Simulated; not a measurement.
# S: further runs on the relaxed cell

This session takes S and sets out to relax it again with other functionals.

Computed with an electronic-structure code (DFT PBE+D3(BJ), scalar-relativistic, plane waves, PAW, unless a step's input says otherwise).

2 further runs of the same task are left out: 1 that didn't finish, 1 set aside as unsound or not needed.

## Step 1: The starting structure

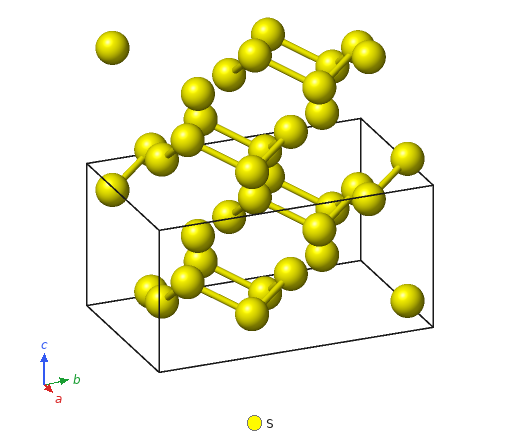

The starting structure, seen slightly off an axis (sulfur yellow). 1×1×2 cells are drawn. The cell drawn here is the conventional one.

Coordinates:

```
S
1.0
     5.28454    3.05103    1.39355
    -5.28454    3.05103    1.39355
     0.00000   -6.10206    1.39355
S
6
Direct
  0.26014 0.14990 0.91269
  0.91269 0.26014 0.14990
  0.14990 0.91269 0.26014
  0.73986 0.85010 0.08731
  0.08731 0.73986 0.85010
  0.85010 0.08731 0.73986
```

It is the result of an earlier relaxation at this level (volume 22.47 Å³/atom; gap on the mesh: 1.87 eV).

## Step 2: The cell under PBEsol

Contents of input.yaml:

```yaml
crystal:
  lattice:
    - [5.284535353, 3.0510279086, 1.3935484991]
    - [-5.284535353, 3.0510279086, 1.3935484991]
    - [0.0, -6.1020558172, 1.393548499]
  atoms:
    - { symbol: S, position: [0.2601435009, 0.1498985342, 0.9126932014] }
    - { symbol: S, position: [0.9126932014, 0.2601435009, 0.1498985342] }
    - { symbol: S, position: [0.1498985342, 0.9126932014, 0.2601435009] }
    - { symbol: S, position: [0.7398564991, 0.8501014658, 0.0873067986] }
    - { symbol: S, position: [0.0873067986, 0.7398564991, 0.8501014658] }
    - { symbol: S, position: [0.8501014658, 0.0873067986, 0.7398564991] }
basis:
  ecutwfc: 420
kpoints:
  mp_grid: { grid: [6, 6, 6] }
hamiltonian:
  xc: pbesol
scf:
  occupations: { method: gaussian, width: 0.02 }
output:
  forces: true
  stress: true
  eigenvalues: true
relax:
  adjacent_minimum: "off"
  f_tol: 0.005
  max_steps: 50
  cell: { stress_tol: 0.05 }
```

On the command line:

```bash
$ dft run input.yaml --threads 2 --pin off --max-ram 5120MiB --backend cpu --events-out ev --progress --plain --runs-dir out
```

The program printed:

```text
Warning: RAYON_NUM_THREADS=2 ignored (pool sized by the plan → 2); use --threads N
Engine: dft, aarch64-unknown-linux-gnu
Pseudopotentials: kind: paw
Pseudopotential: S, paw, valence charge 6, recommended cutoff 420 eV (normal), S.paw
Functional definition: PBEsol
  exchange = pbesol_x
  correlation = pbesol_c
Crystal: 6 atoms, lattice volume = 134.811 Å³
Basis set: ecut = 420 eV, 2645 PW (Γ), exchange–correlation on 90×90×90 points (8 copies of the dense FFT grid, shifted against one another)
Bands: 24, of which v1, the nominal top of the filled ones, is band 18 counted from 1 (17 counted from 0)
Symmetry: 6 space group operations
Space group: R-3 (ITA 148), of the structure as read, at distance tolerance 5.1e-5 Å
k-points: 40 of 216
Non-local potential: S, projectors of the file, l = 0: 2, l = 1: 2, l = 2: 2
PAW form: soft (Blöchl's): semilocal exchange-correlation on the pseudo side does not see the compensation charge
PAW frozen core: S, regenerated for the run's functional, and the local potential with it (the file was generated under x = pbe(κ = 0.804, μ = 0.2195149727645171), c = pbe(β = 0.06672455060314922))
PAW one-centre angular grid: S, 110 points (default); XC on 64 Gauss nodes
Initial density: superposition of atomic densities (neutral atoms: chi_scale 0, normalization atom), corrected by the library's trained network
Initial wavefunctions: pseudopotential atomic-orbital guess
Functional: x = pbesol(κ = 0.804, μ = 0.12345679012345678), c = pbesol(β = 0.046)
SCF iter   1: F=—  HF=-5309.101158 eV  |F-HF|=—  |Δ(HF+E_count)|=         —  Δρ=3.93e-3  dr2=2.32e-2  ethr=1.77e-3  ⟨swp⟩=7.9  Hψ=5321  notcnv=0
preconditioner: auto → Resta (q_TF=auto, 2.189 Å⁻¹)  ε∞=5.0  [insulator: Δε(μ)=1.782 eV  Ē_g=9.626 eV  σ=0.020 eV  W_gap=1.00  n_scr=24 (ndim 8)  ℏωp=19.2 eV  f_vac=0.001  D(μ)=0.00/eV (n_scr^D=0)  ε∞_Penn≈5.0]
SCF iter   2: F=—  HF=-5309.098984 eV  |F-HF|=—  |Δ(HF+E_count)|=   2.17e-3  Δρ=2.12e-3  dr2=5.91e-3  ethr=6.46e-5  ⟨swp⟩=2.7  Hψ=2152  notcnv=0  defer=57
SCF iter   3: F=—  HF=-5309.099252 eV  |F-HF|=—  |Δ(HF+E_count)|=   2.68e-4  Δρ=3.47e-4  dr2=2.51e-4  ethr=1.64e-5  ⟨swp⟩=3.0  Hψ=1794  notcnv=0  defer=63
SCF iter   4: F=—  HF=-5309.099330 eV  |F-HF|=—  |Δ(HF+E_count)|=   7.83e-5  Δρ=1.28e-4  dr2=2.46e-5  ethr=6.97e-7  ⟨swp⟩=2.7  Hψ=1511  notcnv=0  defer=63
SCF iter   5: F=—  HF=-5309.099431 eV  |F-HF|=—  |Δ(HF+E_count)|=   1.01e-4  Δρ=2.24e-5  dr2=6.00e-7  ethr=6.85e-8  ⟨swp⟩=2.0  Hψ=1563  notcnv=0  defer=63
SCF iter   6: F=-5309.099432 eV  HF=-5309.099432 eV  |F-HF|=4.34e-8  |Δ(HF+E_count)|=   6.95e-7  Δρ=4.76e-6  dr2=3.17e-8  ethr=2.78e-10  ⟨swp⟩=9.1  Hψ=4509  notcnv=0
SCF 1 converged in 6 iterations: F = -5309.099432 eV  dr2 = 3.17e-8
relax step   1: F+E_penalty+E_count = -5309.09943183 eV  Δ(F+E_penalty+E_count) = +0.000e0 eV  max|allowed force component| = 8.904e-2 eV/Å  Δτ_max = 0.0000 Å  P = -0.525 GPa  Ω = 134.811 Å³  (6 SCF iters, dr2 threshold 1.00e-7 eV, accepted)
Crystal: 6 atoms, lattice volume = 133.900 Å³
Basis set: ecut = 420 eV, 2627 PW (Γ), exchange–correlation on 90×90×90 points (8 copies of the dense FFT grid, shifted against one another)
Initial density: handed on by an earlier stage of this run
Initial wavefunctions: those handed on with the density
iter 1 solved again at ethr=5.15e-6 eV; its pass at ethr=3.10e-3 eV (dr2=1.85e-3 eV) is discarded
SCF iter   1: F=—  HF=-5309.105542 eV  |F-HF|=—  |Δ(HF+E_count)|=         —  Δρ=1.66e-3  dr2=1.82e-3  ethr=5.15e-6  ⟨swp⟩=2.1  Hψ=6003  notcnv=0
preconditioner: auto → Resta (q_TF=auto, 2.192 Å⁻¹)  ε∞=5.0  [insulator: Δε(μ)=1.842 eV  Ē_g=9.683 eV  σ=0.020 eV  W_gap=1.00  n_scr=24 (ndim 8)  ℏωp=19.3 eV  f_vac=0.000  D(μ)=0.00/eV (n_scr^D=0)  ε∞_Penn≈5.0]
SCF iter   2: F=—  HF=-5309.105192 eV  |F-HF|=—  |Δ(HF+E_count)|=   3.50e-4  Δρ=8.70e-4  dr2=4.89e-4  ethr=5.05e-6  ⟨swp⟩=1.0  Hψ=960  notcnv=0
SCF iter   3: F=—  HF=-5309.105184 eV  |F-HF|=—  |Δ(HF+E_count)|=   7.27e-6  Δρ=7.96e-5  dr2=6.68e-6  ethr=1.36e-6  ⟨swp⟩=2.4  Hψ=1576  notcnv=0
SCF iter   4: F=-5309.105189 eV  HF=-5309.105189 eV  |F-HF|=3.84e-7  |Δ(HF+E_count)|=   4.20e-6  Δρ=1.54e-5  dr2=3.63e-7  ethr=1.67e-9  ⟨swp⟩=7.0  Hψ=4697  notcnv=0
SCF 2 converged in 4 iterations: F = -5309.105189 eV  dr2 = 3.63e-7
relax step   2: F+E_penalty+E_count = -5309.10518905 eV  Δ(F+E_penalty+E_count) = -5.757e-3 eV  max|allowed force component| = 2.142e-2 eV/Å  Δτ_max = 0.0145 Å  P = -0.019 GPa  Ω = 133.900 Å³  energy of the carried Pulay correction = +4.152e-5 eV  (4 SCF iters, dr2 threshold 6.00e-7 eV, accepted)
Crystal: 6 atoms, lattice volume = 134.744 Å³
Basis set: ecut = 420 eV, 2633 PW (Γ), exchange–correlation on 90×90×90 points (8 copies of the dense FFT grid, shifted against one another)
iter 1 solved again at ethr=3.21e-6 eV; its pass at ethr=3.10e-3 eV (dr2=1.16e-3 eV) is discarded
SCF iter   1: F=—  HF=-5309.107764 eV  |F-HF|=—  |Δ(HF+E_count)|=         —  Δρ=1.05e-3  dr2=1.01e-3  ethr=3.21e-6  ⟨swp⟩=2.0  Hψ=6117  notcnv=0
preconditioner: auto → Resta (q_TF=auto, 2.190 Å⁻¹)  ε∞=4.9  [insulator: Δε(μ)=1.928 eV  Ē_g=9.703 eV  σ=0.020 eV  W_gap=1.00  n_scr=24 (ndim 8)  ℏωp=19.2 eV  f_vac=0.000  D(μ)=0.00/eV (n_scr^D=0)  ε∞_Penn≈4.9]
SCF iter   2: F=—  HF=-5309.107584 eV  |F-HF|=—  |Δ(HF+E_count)|=   1.80e-4  Δρ=5.43e-4  dr2=2.65e-4  ethr=2.81e-6  ⟨swp⟩=1.0  Hψ=960  notcnv=0
SCF iter   3: F=—  HF=-5309.107557 eV  |F-HF|=—  |Δ(HF+E_count)|=   2.68e-5  Δρ=6.77e-5  dr2=6.21e-6  ethr=7.37e-7  ⟨swp⟩=2.9  Hψ=1817  notcnv=0
SCF iter   4: F=—  HF=-5309.107617 eV  |F-HF|=—  |Δ(HF+E_count)|=   5.96e-5  Δρ=1.52e-5  dr2=5.46e-7  ethr=1.73e-8  ⟨swp⟩=2.0  Hψ=1450  notcnv=0
SCF iter   5: F=-5309.107617 eV  HF=-5309.107617 eV  |F-HF|=1.55e-8  |Δ(HF+E_count)|=   1.79e-7  Δρ=4.69e-6  dr2=3.14e-8  ethr=5.05e-10  ⟨swp⟩=6.2  Hψ=4520  notcnv=0
SCF 3 converged in 5 iterations: F = -5309.107617 eV  dr2 = 3.14e-8
relax step   3: F+E_penalty+E_count = -5309.10761727 eV  Δ(F+E_penalty+E_count) = -2.428e-3 eV  max|allowed force component| = 2.900e-2 eV/Å  Δτ_max = 0.0052 Å  P = +0.226 GPa  Ω = 134.744 Å³  energy of the carried Pulay correction = +3.038e-6 eV  (5 SCF iters, dr2 threshold 1.82e-7 eV, accepted)
Crystal: 6 atoms, lattice volume = 136.064 Å³
iter 1 solved again at ethr=2.45e-6 eV; its pass at ethr=3.10e-3 eV (dr2=8.81e-4 eV) is discarded
SCF iter   1: F=—  HF=-5309.108875 eV  |F-HF|=—  |Δ(HF+E_count)|=         —  Δρ=1.14e-3  dr2=8.64e-4  ethr=2.45e-6  ⟨swp⟩=2.0  Hψ=5922  notcnv=0
preconditioner: auto → Resta (q_TF=auto, 2.186 Å⁻¹)  ε∞=4.9  [insulator: Δε(μ)=1.977 eV  Ē_g=9.695 eV  σ=0.020 eV  W_gap=1.00  n_scr=24 (ndim 8)  ℏωp=19.1 eV  f_vac=0.001  D(μ)=0.00/eV (n_scr^D=0)  ε∞_Penn≈4.9]
SCF iter   2: F=—  HF=-5309.108737 eV  |F-HF|=—  |Δ(HF+E_count)|=   1.38e-4  Δρ=5.90e-4  dr2=2.18e-4  ethr=2.40e-6  ⟨swp⟩=1.0  Hψ=960  notcnv=0
SCF iter   3: F=—  HF=-5309.108721 eV  |F-HF|=—  |Δ(HF+E_count)|=   1.54e-5  Δρ=6.28e-5  dr2=4.23e-6  ethr=6.06e-7  ⟨swp⟩=2.3  Hψ=1669  notcnv=0
SCF iter   4: F=—  HF=-5309.108780 eV  |F-HF|=—  |Δ(HF+E_count)|=   5.87e-5  Δρ=1.03e-5  dr2=1.64e-7  ethr=1.17e-8  ⟨swp⟩=2.9  Hψ=1524  notcnv=0
SCF iter   5: F=-5309.108780 eV  HF=-5309.108780 eV  |F-HF|=1.11e-8  |Δ(HF+E_count)|=   1.76e-7  Δρ=2.52e-6  dr2=9.87e-9  ethr=3.58e-10  ⟨swp⟩=4.4  Hψ=3528  notcnv=0
SCF 4 converged in 5 iterations: F = -5309.108780 eV  dr2 = 9.87e-9
relax step   4: F+E_penalty+E_count = -5309.10878040 eV  Δ(F+E_penalty+E_count) = -1.163e-3 eV  max|allowed force component| = 2.719e-2 eV/Å  Δτ_max = 0.0086 Å  P = +0.150 GPa  Ω = 136.064 Å³  energy of the carried Pulay correction = -5.663e-5 eV  (5 SCF iters, dr2 threshold 1.29e-7 eV, accepted)
Crystal: 6 atoms, lattice volume = 137.013 Å³
Basis set: ecut = 420 eV, 2675 PW (Γ), exchange–correlation on 90×90×90 points (8 copies of the dense FFT grid, shifted against one another)
iter 1 solved again at ethr=3.00e-7 eV; its pass at ethr=3.10e-3 eV (dr2=1.08e-4 eV) is discarded
SCF iter   1: F=—  HF=-5309.109021 eV  |F-HF|=—  |Δ(HF+E_count)|=         —  Δρ=4.46e-4  dr2=1.63e-4  ethr=3.00e-7  ⟨swp⟩=3.0  Hψ=5857  notcnv=0
preconditioner: auto → Resta (q_TF=auto, 2.183 Å⁻¹)  ε∞=4.9  [insulator: Δε(μ)=2.008 eV  Ē_g=9.681 eV  σ=0.020 eV  W_gap=1.00  n_scr=24 (ndim 8)  ℏωp=19.0 eV  f_vac=0.001  D(μ)=0.00/eV (n_scr^D=0)  ε∞_Penn≈4.9]
SCF iter   2: F=—  HF=-5309.109000 eV  |F-HF|=—  |Δ(HF+E_count)|=   2.14e-5  Δρ=2.32e-4  dr2=4.19e-5  ethr=3.00e-7  ⟨swp⟩=2.0  Hψ=1400  notcnv=0
SCF iter   3: F=—  HF=-5309.109053 eV  |F-HF|=—  |Δ(HF+E_count)|=   5.32e-5  Δρ=2.69e-5  dr2=8.84e-7  ethr=1.16e-7  ⟨swp⟩=2.0  Hψ=1680  notcnv=0
SCF iter   4: F=-5309.109053 eV  HF=-5309.109053 eV  |F-HF|=4.03e-8  |Δ(HF+E_count)|=   4.16e-7  Δρ=5.36e-6  dr2=3.84e-8  ethr=1.60e-10  ⟨swp⟩=3.1  Hψ=4057  notcnv=0
SCF 5 converged in 4 iterations: F = -5309.109053 eV  dr2 = 3.84e-8
relax step   5: F+E_penalty+E_count = -5309.10905336 eV  Δ(F+E_penalty+E_count) = -2.730e-4 eV  max|allowed force component| = 5.632e-3 eV/Å  Δτ_max = 0.0019 Å  P = +0.022 GPa  Ω = 137.013 Å³  energy of the carried Pulay correction = -9.917e-5 eV  (4 SCF iters, dr2 threshold 5.75e-8 eV, accepted)
Crystal: 6 atoms, lattice volume = 137.075 Å³
iter 1 solved again at ethr=3.56e-8 eV; its pass at ethr=3.10e-3 eV (dr2=1.28e-5 eV) is discarded
SCF iter   1: F=—  HF=-5309.109013 eV  |F-HF|=—  |Δ(HF+E_count)|=         —  Δρ=1.35e-4  dr2=1.17e-5  ethr=3.56e-8  ⟨swp⟩=3.0  Hψ=5545  notcnv=0
preconditioner: auto → Resta (q_TF=auto, 2.183 Å⁻¹)  ε∞=4.9  [insulator: Δε(μ)=2.010 eV  Ē_g=9.679 eV  σ=0.020 eV  W_gap=1.00  n_scr=24 (ndim 8)  ℏωp=19.0 eV  f_vac=0.001  D(μ)=0.00/eV (n_scr^D=0)  ε∞_Penn≈4.9]
SCF iter   2: F=—  HF=-5309.108993 eV  |F-HF|=—  |Δ(HF+E_count)|=   1.98e-5  Δρ=6.99e-5  dr2=2.94e-6  ethr=3.26e-8  ⟨swp⟩=1.0  Hψ=973  notcnv=0
SCF iter   3: F=—  HF=-5309.109063 eV  |F-HF|=—  |Δ(HF+E_count)|=   7.04e-5  Δρ=6.95e-6  dr2=4.64e-8  ethr=8.16e-9  ⟨swp⟩=2.6  Hψ=1643  notcnv=0
SCF iter   4: F=-5309.109063 eV  HF=-5309.109063 eV  |F-HF|=1.83e-9  |Δ(HF+E_count)|=   2.67e-8  Δρ=1.08e-6  dr2=1.72e-9  ethr=5.51e-12  ⟨swp⟩=3.0  Hψ=4055  notcnv=0
SCF 6 converged in 4 iterations: F = -5309.109063 eV  dr2 = 1.72e-9
relax step   6: F+E_penalty+E_count = -5309.10906326 eV  Δ(F+E_penalty+E_count) = -9.903e-6 eV  max|allowed force component| = 5.404e-4 eV/Å  Δτ_max = 0.0013 Å  P = -0.000 GPa  Ω = 137.075 Å³  energy of the carried Pulay correction = -1.020e-4 eV  (4 SCF iters, dr2 threshold 1.98e-9 eV, accepted)
Initial wavefunctions: pseudopotential atomic-orbital guess (no wavefunctions were taken with the density)
iter 1 solved again at ethr=5.10e-7 eV; its pass at ethr=3.10e-3 eV (dr2=1.84e-4 eV) is discarded
SCF iter   1: F=—  HF=-5309.109275 eV  |F-HF|=—  |Δ(HF+E_count)|=         —  Δρ=2.65e-5  dr2=8.64e-8  ethr=5.10e-7  ⟨swp⟩=3.0  Hψ=7991  notcnv=0
eigensolver tolerance schedule: the retry pair's looser diagonalisation over-reported the residual by 2124.37 of it (diagonalisation noise at 0.54 of the residual, at the tolerance the schedule requests for it); recorded, not acted on — ethr = c·dr2/N_el stays at c = 1.0e-1
preconditioner: auto → Resta (q_TF=auto, 2.183 Å⁻¹)  ε∞=4.9  [insulator: Δε(μ)=2.009 eV  Ē_g=9.679 eV  σ=0.020 eV  W_gap=1.00  n_scr=24 (ndim 8)  ℏωp=19.0 eV  f_vac=0.001  D(μ)=0.00/eV (n_scr^D=0)  ε∞_Penn≈4.9]
SCF iter   2: F=—  HF=-5309.109330 eV  |F-HF|=—  |Δ(HF+E_count)|=   5.49e-5  Δρ=1.39e-5  dr2=2.47e-8  ethr=2.40e-10  ⟨swp⟩=2.0  Hψ=1681  notcnv=0
SCF iter   3: F=—  HF=-5309.109330 eV  |F-HF|=—  |Δ(HF+E_count)|=   4.40e-7  Δρ=5.71e-7  dr2=4.89e-10  ethr=6.85e-11  ⟨swp⟩=2.0  Hψ=1680  notcnv=0
SCF iter   4: F=—  HF=-5309.109330 eV  |F-HF|=—  |Δ(HF+E_count)|=  3.64e-11  Δρ=2.37e-7  dr2=8.26e-11  ethr=1.00e-12  ⟨swp⟩=5.3  Hψ=3688  notcnv=0
SCF iter   5: F=-5309.109330 eV  HF=-5309.109330 eV  |F-HF|=3.64e-12  |Δ(HF+E_count)|=  5.00e-11  Δρ=5.37e-8  dr2=5.55e-12  ethr=1.00e-12  ⟨swp⟩=4.0  Hψ=3272  notcnv=0
SCF 7 converged in 5 iterations: F = -5309.109330 eV  dr2 = 5.55e-12
relax step   7: F+E_penalty+E_count = -5309.10933035 eV  Δ(F+E_penalty+E_count) = -2.671e-4 eV  max|allowed force component| = 4.459e-4 eV/Å  Δτ_max = 0.0000 Å  P = +0.004 GPa  Ω = 137.075 Å³  stress off target by 1.38e-2 GPa  SCF on the basis re-selected at this cell (its energy is not comparable with the rows above)  (5 SCF iters)
basis re-selected at this cell: Δ(F+E_penalty+E_count) = -2.671e-4 eV, ΔP = +0.004 GPa vs the last step (what re-selecting the basis moved, of the pressure what is left beyond the Pulay correction that the steps carried, after the strain that the cell walked since its last selection, with what the two solves' SCF thresholds leave and, on support functions, any second-order correction that the steps lacked; it is no measure of the basis error at this ecutwfc). This SCF's stress stands 1.38e-2 GPa from its target on what of the cell is left free (relax.cell.stress_tol is 5.00e-2 GPa) and its largest allowed force component is 4.46e-4 eV/Å (relax.f_tol is 5.00e-3 eV/Å): within both
SCF converged after 5 iterations
Free energy (F): -5309.109330 eV
Harris-Foulkes:  -5309.109330 eV  (|F-HF|=3.64e-12)
Internal energy: -5309.109330 eV  (E = F + TS)
E sigma→0 (E₀):  -5309.109330 eV
Fermi energy:    5.074779 eV
--- Per-component energies (eV) ---
  E_band       = -82.680754
  E_kinetic    = 635.203523
  E_local      = -926.110886  (includes V_loc(G=0)·N_el)
  E_nonlocal   = 174.991590
  E_hartree    = 291.243222
  E_xc         = -572.892314
  E_vxc        = -519.053880  (∫ρ·V_xc dr)
  E_paw        = -3504.850129  (= ΣΔE_a)
  E_vpaw       = -30.197540  (= ΣTr[D̂ρ^β])
  E_aug_tail   = 0.000009  (compensation charges beyond the density's cutoff)
  E_ewald      = -1407.066041
  E_core_change = 0.371696  (= ΣΔE_core)
  E_smearing   = -0.000000  (= −TS)
  E_closure    = 0.000000  (closes the sum)
  Σ components = -5309.109330   (vs F -5309.109330, Δ=0.00e0)
--- Forces (eV/Å), atoms counted from 1 ---
  atom   1  S      0.00012610    -0.00029560     0.00044590
  atom   2  S      0.00019294     0.00025701     0.00044590
  atom   3  S     -0.00031905     0.00003859     0.00044590
  atom   4  S     -0.00012610     0.00029560    -0.00044590
  atom   5  S     -0.00019294    -0.00025701    -0.00044590
  atom   6  S      0.00031905    -0.00003859    -0.00044590
  max |Σ_I F_I| component: 8.12e-18 eV/Å
--- Stress (GPa, compression-positive) ---
       -0.000566       0.000000       0.000000
       -0.000000      -0.000566      -0.000000
        0.000000      -0.000000       0.013774
  P = ⅓ Tr σ = 0.0042 GPa (0.042 kbar)
--- Band table (eV; the first three rows and the last of 40) ---
  k-point 0: bands = ["-12.6649", "-10.5747", "-10.5747", "-7.5115", "-7.5115", "-4.8078", "-2.2143", "-1.9492", "-0.7166", "-0.7166", "1.0786", "1.1967", "1.1967", "2.9192", "3.1682", "3.1682", "3.3783", "3.3783", "6.4910", "6.4910", "7.4692", "7.4692", "7.7406", "7.7550"]
  k-point 1: bands = ["-12.6087", "-10.6307", "-10.5814", "-7.5122", "-7.4242", "-4.8526", "-2.1160", "-1.9464", "-0.9413", "-0.7729", "0.7661", "0.9968", "1.1744", "2.8909", "3.0655", "3.3029", "3.5115", "3.5644", "6.3885", "6.4849", "7.2806", "7.6404", "7.6808", "8.1108"]
  k-point 2: bands = ["-12.4860", "-10.7483", "-10.5950", "-7.5116", "-7.2444", "-4.9801", "-2.0947", "-1.8668", "-1.0135", "-0.7783", "0.0717", "0.7604", "1.0142", "2.6014", "3.0627", "3.2218", "3.6040", "3.8013", "6.5138", "6.7056", "7.0122", "7.8442", "7.8696", "8.2157"]
  k-point 39: bands = ["-12.2633", "-10.8420", "-10.8420", "-7.4630", "-7.4630", "-4.2053", "-2.2819", "-1.3192", "-1.3192", "-0.5022", "0.2485", "0.3289", "0.3289", "2.5647", "2.5647", "2.8995", "2.8995", "4.0702", "6.1710", "6.1710", "6.8273", "8.2180", "8.9424", "8.9424"]
--- Relaxed structure (6 steps of the walk, 6 accepted, 1 SCFs on fresh bases) ---
  F+E_penalty+E_count = -5309.10933035 eV   max|allowed force component| = 4.459e-4 eV/Å   (the final SCF, on the basis selected at the relaxed cell)
  cell:  # Å, volume = 137.0750 Å³
    - [5.209798755138644, 3.00787871369511, 1.4578929598738237]
    - [-5.209798755138644, 3.00787871369511, 1.4578929598738237]
    - [-5.673243559189711e-19, -6.015757427414111, 1.4578929598245314]
  atoms:
    - { symbol: S, position: [0.2566202636214695, 0.14628526015999282, 0.9055941959074059] }
    - { symbol: S, position: [0.9055941959074059, 0.25662026362146945, 0.14628526015999288] }
    - { symbol: S, position: [0.14628526015999277, 0.9055941959074059, 0.25662026362146945] }
    - { symbol: S, position: [0.7433797363785304, 0.8537147398400071, 0.09440580409259414] }
    - { symbol: S, position: [0.09440580409259414, 0.7433797363785305, 0.8537147398400072] }
    - { symbol: S, position: [0.8537147398400071, 0.09440580409259403, 0.7433797363785304] }
```

It took 19 s on 2 threads of Arm Neoverse V2, shared host; peak memory 0.45 GiB.

Relaxation path:

```csv
step,E - E(step 1) (eV/cell),largest force component (eV/Å),pressure (GPa),volume (Å³)
1,0.0000,0.0890,-0.53,134.81
2,-0.0058,0.0214,-0.02,133.90
3,-0.0082,0.0290,0.23,134.74
4,-0.0093,0.0272,0.15,136.06
5,-0.0096,0.0056,0.02,137.01
6,-0.0096,0.0005,0.00,137.07
7,-0.0099,0.0004,0.00,137.07
```

Step 1 is the start. Step 7 repeats the geometry before it on a plane-wave basis chosen anew for that cell, so its energy need not be comparable with the rows above.

Lengths and angles in the start's conventional setting:

|  | before | after | change |
| --- | --- | --- | --- |
| a (Å) | 10.569 | 10.420 | -1.4 % |
| b (Å) | 10.569 | 10.420 | -1.4 % |
| c (Å) | 4.181 | 4.374 | +4.6 % |
| volume (Å³/atom) | 22.47 | 22.85 | +1.7 % |
| shortest distance (Å) | 2.081 | 2.075 | -0.3 % |
| space group (0.01 Å) | R-3 | R-3 | same |

The run keeps the 6 symmetry operations of the start, so it could not have lowered the symmetry.

(Part 1 of 3 ends here.)
